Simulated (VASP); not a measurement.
## Single-point calculation at one volume of an equation of state, with input and output: PbO₂

The run: single-point calculation at one volume of an equation of state of PbO₂ (Fm-3m, 3 atoms in the cell). Method and program: Kohn-Sham DFT of a periodic cell, PBEsol, VASP PAW PBE potentials, minimal, no spin polarisation (VASP 6.6.1).

The structure derives from a Materials Project entry. Its volume is 1.03 times that of the source entry. It belongs to a series of runs on one base structure; here: grid = ENCUT=460 k=5x5x5 ISMEAR=0 SIGMA=0.2 PREC=Accurate EDIFF=1e-07 LREAL=False ADDGRID=False LASPH=True; volume scaled by 1.03.

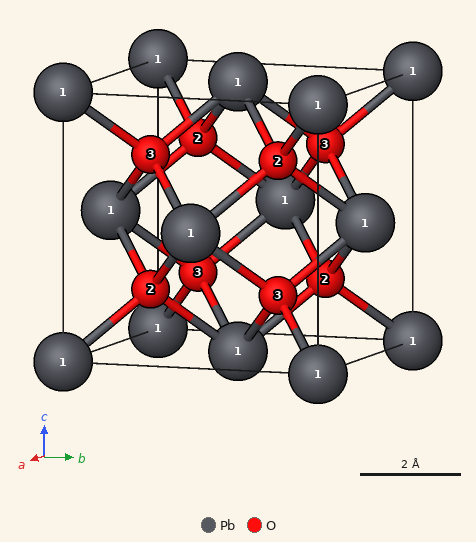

Figure 1. The input geometry (ball-and-stick view of the cell 4 times as large as that of the calculation, set on its symmetry axes, seen slightly off an axis; atoms are numbered from 1 in the order of the input). Near neighbours in the crystal (not all of them lie inside the picture): Pb has 8 O at 2.36 Å; O has 4 Pb at 2.36 Å.

**INCAR**
```
SYSTEM = PbO2
ADDGRID = .False. ; ALGO = Normal
EDIFF = 1E-7 ; ENCUT = 460
GGA = PS ; ISIF = 2
ISMEAR = 0 ; LASPH = .True.
LCHARG = .False. ; LREAL = .False.
LWAVE = .False. ; NELM = 100
PREC = Accurate ; SIGMA = 0.2
```

**KPOINTS**
```
k-points
0
Gamma
  5 5 5
  0 0 0
```

**POSCAR**
```
PbO2
1.0
    0.0000000000      2.7287461360      2.7287461360
    2.7287461360      0.0000000000      2.7287461360
    2.7287461360      2.7287461360      0.0000000000
Pb O
1 2
Direct
    0.0000000000      0.0000000000      0.0000000000
    0.7500000000      0.7500000000      0.7500000000
    0.2500000000      0.2500000000      0.2500000000
```

Run as:
```bash
cat potpaw_PBE.64/Pb/POTCAR potpaw_PBE.64/O/POTCAR > POTCAR
mpirun -np 1 vasp_std > vasp.out
```

**OSZICAR**
```
N       E                     dE             d eps       ncg     rms          rms(c)
DAV:   1     0.757024571188E+02    0.75702E+02   -0.72691E+03   240   0.108E+03
DAV:   2    -0.147297608457E+02   -0.90432E+02   -0.84196E+02   320   0.233E+02
DAV:   3    -0.193573710037E+02   -0.46276E+01   -0.45895E+01   300   0.590E+01
DAV:   4    -0.193928062222E+02   -0.35435E-01   -0.35420E-01   256   0.578E+00
DAV:   5    -0.193932062165E+02   -0.39999E-03   -0.39973E-03   264   0.564E-01    0.180E+01
DAV:   6    -0.170440580061E+02    0.23491E+01   -0.73376E+00   244   0.246E+01    0.876E+00
DAV:   7    -0.169739669828E+02    0.70091E-01   -0.43874E-01   240   0.576E+00    0.268E+00
DAV:   8    -0.169450452724E+02    0.28922E-01   -0.32694E-02   260   0.192E+00    0.724E-01
DAV:   9    -0.169420207377E+02    0.30245E-02   -0.58210E-03   276   0.704E-01    0.307E-01
DAV:  10    -0.169425288630E+02   -0.50813E-03   -0.10606E-03   244   0.259E-01    0.590E-02
DAV:  11    -0.169425237143E+02    0.51486E-05   -0.16402E-05   280   0.378E-02    0.304E-02
DAV:  12    -0.169425292540E+02   -0.55396E-05   -0.18757E-05   256   0.287E-02    0.350E-03
DAV:  13    -0.169425294309E+02   -0.17688E-06   -0.24148E-07   256   0.423E-03    0.256E-03
DAV:  14    -0.169425298650E+02   -0.43417E-06   -0.21012E-07   244   0.319E-03    0.291E-03
DAV:  15    -0.169425298057E+02    0.59289E-07   -0.13855E-08   176   0.112E-03
   1 F= -.16942530E+02 E0= -.16939547E+02  d E =-.596503E-02
```

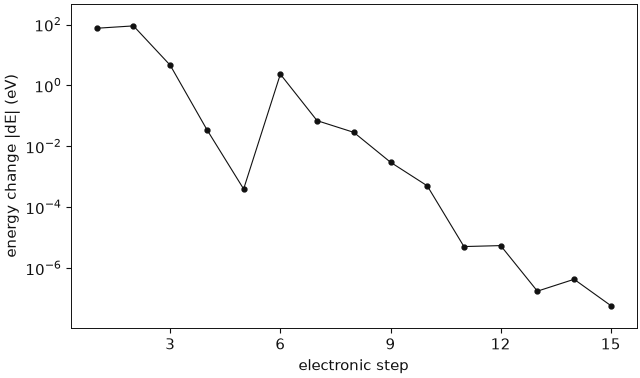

Figure 2. Convergence of the self-consistent field: energy change |dE| against the electronic step. It takes 15 electronic steps. The density is held fixed in the first few steps, and dE rises again when its update begins.

**Parts of OUTCAR**
```
SYSTEM = PbO2
   EDIFF = 1E-7
   ENCUT = 460
   GGA = PS
   ISIF = 2
   ISMEAR = 0
   LASPH = .True.
   LREAL = .False.
   NELM = 100
   PREC = Accurate

 Found     10 irreducible k-points:

 Following reciprocal coordinates:
            Coordinates               Weight
  0.000000  0.000000  0.000000      1.000000
  0.200000  0.000000  0.000000      8.000000
  0.400000  0.000000  0.000000      8.000000
  0.200000  0.200000  0.000000      6.000000
  0.400000  0.200000  0.000000     24.000000
 -0.400000  0.200000  0.000000     24.000000
   k-points           NKPTS =     10   k-points in BZ     NKDIM =     10   number of bands    NBANDS=     12
   number of dos      NEDOS =    301   number of ions     NIONS =      3
   total plane-waves  NPLWV =  21952
   dimension x,y,z NGX =    28 NGY =   28 NGZ =   28
   dimension x,y,z NGXF=    56 NGYF=   56 NGZF=   56
   ions per type =               1   2
   NGX,Y,Z   is equivalent  to a cutoff of  12.06, 12.06, 12.06 a.u.
   NGXF,Y,Z  is equivalent  to a cutoff of  24.12, 24.12, 24.12 a.u.
 SYSTEM =  PbO2
   PREC   = accura    normal or accurate (medium, high low for compatibility)
   ISTART =      0    job   : 0-new  1-cont  2-samecut
   ICHARG =      2    charge: 1-file 2-atom 10-const
   ISPIN  =      1    spin polarized calculation?
   LNONCOLLINEAR =      F non collinear calculations
   LSORBIT =      F    spin-orbit coupling
   LASPH  =      T    aspherical Exc in radial PAW
   ENCUT  =  460.0 eV  33.81 Ry    5.81 a.u.   6.75  6.75  6.75*2*pi/ulx,y,z
   NELM   =    100;   NELMIN=  2; NELMDL= -5     # of ELM steps
   EDIFF  = 0.1E-06   stopping-criterion for ELM
   LREAL  =      F    real-space projection
   EDIFFG = 0.1E-05   stopping-criterion for IOM
   NSW    =      0    number of steps for IOM
   IBRION =     -1    ionic relax: 0-MD 1-quasi-New 2-CG
   NFREE  =      0    steps in history (QN), initial steepest desc. (CG)
   ISIF   =      2    stress and relaxation
   ISYM   =      2    0-nonsym 1-usesym 2-fastsym
   POTIM  = 0.5000    time-step for ionic-motion
   TEBEG  =    0.0;   TEEND  =   0.0 temperature during run
   PSTRESS=    0.0 pullay stress
   NELECT =      16.0000    total number of electrons
   NUPDOWN=      -1.0000    fix difference up-down
   EMIN   =  10.00;   EMAX   =-10.00  energy-range for DOS
   EFERMI =   0.00;   METHOD = LEGACY
   ISMEAR =     0;   SIGMA  =   0.20  broadening in eV -4-tet -1-fermi 0-gaus
   EFERMI_NEDOS =   21; number of points for ismear=-14 and -15
   IALGO  =     38    algorithm
   IMIX   =      4    mixing-type and parameters
     AMIX     =   0.40;   BMIX     =  1.00
     AMIX_MAG =   1.60;   BMIX_MAG =  1.00
  volume/ion in A,a.u.               =      13.55        91.41
  Fermi-wavevector in a.u.,A,eV,Ry     =   1.199891  2.267465 19.588821  1.439738
  Thomas-Fermi vector in A             =   2.335741
   LORBIT       =      0    0 simple, 1 ext, 2 COOP (PROOUT), +10 PAW based schemes
   GGA     = PS    functional components
   LHFCALC =     F    Hartree Fock is set to
   AEXX    =    0.0000 exact exchange contribution
   IVDW    =     0    specifies the selected vdW correction
   LEPSILON=     F    determine dielectric tensor
   LRPA    =     F    only Hartree local field effects (RPA)
 non-spin polarized calculation
 Gauss-broadening in eV      SIGMA  =   0.20
  energy-cutoff  :      460.00
  volume of cell :       40.64
 maximum number of plane-waves:       941
   NGX = 13   NGY = 13   NGZ = 13

 number of electron      15.9999986 magnetization

 Free energy of the ion-electron system (eV)
  ---------------------------------------------------
  ext. energy  EPLUGINS =         0.00000000
  ---------------------------------------------------
  free energy    TOTEN  =       -16.94252981 eV

  energy without entropy =      -16.93656478  energy(sigma->0) =      -16.93954729

 E-fermi :   3.5720     XC(G=0): -11.1502     alpha+bet :-11.1323

 val. band max:        3.3049631153   @ k =  -0.4000   0.4000   0.2000
 cond. band min:       3.9075346307   @ k =   0.2000   0.2000   0.0000
 fundamental gap:      0.6025715154
 Fermi energy:         3.5720156211

 k-point     1 :       0.0000    0.0000    0.0000
  band No.  band energies     occupation
      1     -14.7646      2.00000
      2     -12.0509      2.00000
      3       0.4113      2.00000
      4       1.4324      2.00000
      5       1.4324      2.00000
      6       1.4324      2.00000
      7       2.3101      2.00000
      8       2.3101      2.00000
      9       2.3101      2.00000
     10      10.1679      0.00000
     11      10.1679      0.00000
     12      10.1679      0.00000

 k-point     2 :       0.2000    0.0000    0.0000
  band No.  band energies     occupation
      1     -14.4490      2.00000
      2     -12.1397      2.00000
      3      -1.3730      2.00000
      4       0.9514      2.00000
      5       1.1870      2.00000
      6       1.1870      2.00000
      7       2.2142      2.00000
      8       2.2142      2.00000
      9       4.1514      0.00004
     10       9.7420      0.00000
     11      10.9099      0.00000
     12      10.9099      0.00000

 k-point     3 :       0.4000    0.0000    0.0000
  band No.  band energies     occupation
      1     -13.6041      2.00000
      2     -12.6439      2.00000
      3      -2.9306      2.00000
      4       0.3555      2.00000
      5       0.8353      2.00000
      6       0.8353      2.00000
      7       2.0516      2.00000
      8       2.0516      2.00000
      9       5.6232      0.00000
     10      10.1763      0.00000
     11      12.2977      0.00000
     12      12.2977      0.00000

 k-point     4 :       0.2000    0.2000    0.0000
  band No.  band energies     occupation
      1     -14.3640      2.00000
      2     -12.1180      2.00000
      3      -1.8945      2.00000
      4       0.3938      2.00000
      5       0.3938      2.00000
      6       2.0100      2.00000
      7       2.7712      2.00000
      8       2.7712      2.00000
      9       3.9075      0.01767
     10       8.9119      0.00000
     11      11.5192      0.00000
     12      11.5192      0.00000

 k-point     5 :       0.4000    0.2000    0.0000
  band No.  band energies     occupation
      1     -13.7522      2.00000
      2     -12.3691      2.00000
      3      -3.3783      2.00000
      4      -0.1612      2.00000
      5      -0.0450      2.00000
      6       2.1139      2.00000
      7       2.4858      2.00000
      8       2.7988      2.00000
      9       5.1488      0.00000
     10       9.5204      0.00000
     11      12.3172      0.00000
     12      12.7106      0.00000

 k-point     6 :      -0.4000    0.2000    0.0000
  band No.  band energies     occupation
      1     -13.1118      2.00000
      2     -12.9009      2.00000
      3      -3.8197      2.00000
      4      -0.2209      2.00000
      5       0.2417      2.00000
      6       1.1923      2.00000
      7       2.4597      2.00000
      8       2.8698      2.00000
      9       5.6398      0.00000
     10      10.7677      0.00000
     11      12.0785      0.00000
     12      12.9074      0.00000

 [... further k-points ...]

------------------------ aborting loop because EDIFF is reached ----------------------------------------

  FORCE on cell =-STRESS in cart. coord.  units (eV):
  Direction    XX          YY          ZZ          XY          YZ          ZX
  --------------------------------------------------------------------------------------
  -------------------------------------------------------------------------------------
  Total       -2.8736229     -2.8736229     -2.8736229      0.0000000      0.0000000      0.0000000
  in kB     -113.2976649   -113.2976649   -113.2976649      0.0000000      0.0000000      0.0000000
  external PRESSURE =    -113.2976649 kB  Pullay stress =       0.0000000 kB

 VOLUME and BASIS-vectors are now :
 -----------------------------------------------------------------------------
  energy-cutoff  :      460.00
  volume of cell :       40.64
      direct lattice vectors                 reciprocal lattice vectors
     0.000000000  2.728746136  2.728746136    -0.183234341  0.183234341  0.183234341
     2.728746136  0.000000000  2.728746136     0.183234341 -0.183234341  0.183234341
     2.728746136  2.728746136  0.000000000     0.183234341  0.183234341 -0.183234341

 POSITION                                       TOTAL-FORCE (eV/Angst)
 -----------------------------------------------------------------------------------
      0.00000      0.00000      0.00000        -0.000000      0.000000     -0.000000
      4.09312      4.09312      4.09312         0.000000      0.000000      0.000000
      1.36437      1.36437      1.36437        -0.000000     -0.000000     -0.000000
 -----------------------------------------------------------------------------------
    total drift:                                0.000000      0.000000      0.000000

  FREE ENERGIE OF THE ION-ELECTRON SYSTEM (eV)
  ---------------------------------------------------
  free  energy   TOTEN  =       -16.9425298057 eV

  energy  without entropy=      -16.9365647770  energy(sigma->0) =      -16.93954729
```

**CONTCAR**
```
PbO2
   1.00000000000000
     0.0000000000000000    2.7287461359999998    2.7287461359999998
     2.7287461359999998    0.0000000000000000    2.7287461359999998
     2.7287461359999998    2.7287461359999998    0.0000000000000000
  Pb              O
     1     2
Direct
     0.0000000000000000    0.0000000000000000    0.0000000000000000
     0.7500000000000000    0.7500000000000000    0.7500000000000000
     0.2500000000000000    0.2500000000000000    0.2500000000000000

  0.00000000E+00  0.00000000E+00  0.00000000E+00
  0.00000000E+00  0.00000000E+00  0.00000000E+00
  0.00000000E+00  0.00000000E+00  0.00000000E+00
```

**Key numbers**

- outcome: converged
- space group (tolerance 0.01 Å): Fm-3m (225)
- electrons treated: 16
- free energy: −16.9425 eV
- Fermi energy: 3.572 eV
- gap on the k-point mesh: none (metallic)
- pressure: −11.33 GPa
- largest force (length of the vector): under 0.001 eV/Å
- hardware: 1 thread of AMD EPYC (Zen 3), 64 GiB of memory available, shared host
- wall time: 14 s
- peak memory: 0.12 GiB

**Notes**

Settings chosen away from the usual ones: grid = ENCUT=460 k=5x5x5 ISMEAR=0 SIGMA=0.2 PREC=Accurate EDIFF=1e-07 LREAL=False ADDGRID=False LASPH=True; volume scaled by 1.03. The settings depart from the standard set-up of this series, which can bear on the numbers. Spin–orbit coupling is left out, which matters for Pb.
